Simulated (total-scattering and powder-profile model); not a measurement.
# How small crystallites broaden the lines of Ga₂S₃

Ga₂S₃, monoclinic, space group Cc (No. 9), a = 11.107 Å, b = 6.395 Å, c = 7.021 Å and β = 121.2°. The lines were simulated for Cu Kα₁ and Kα₂ radiation with everything equal but the crystallites: large ones, ones of 30 nm and 8 nm, and ones with a microstrain of 0.2 %. The left panel shows the shape that the simulation gives one line, without its neighbours; the right one shows the widths of all lines. All widths are those of the Kα₁ line alone; the Kα₂ line beside it widens the peak that is measured.

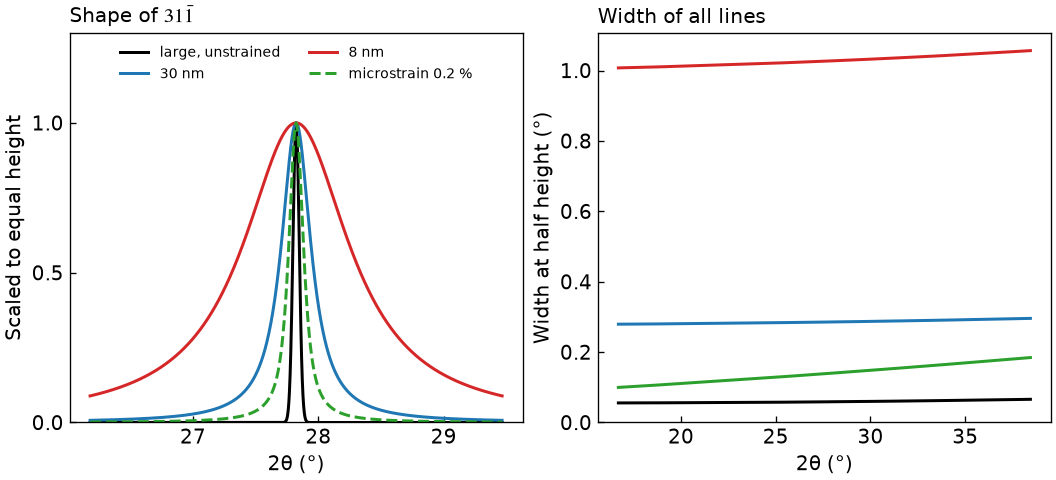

(311̄) at 27.8° is 0.059° wide for large, unstrained crystallites, which is the instrument's share, and 1.027° for crystallites of 8 nm. Scherrer's formula D = 0.9λ/(β cos θ), with the difference of 0.968° as β, gives 8.5 nm, close to the 8 nm put in. Microstrain, a spread of the lattice constants, broadens lines by 4ε tan θ and so acts most at high angles (0.100° to 0.184° wide over this range at 0.2 %), while the size broadens them by 1/cos θ, nearly evenly at low angles. That difference tells the two apart.
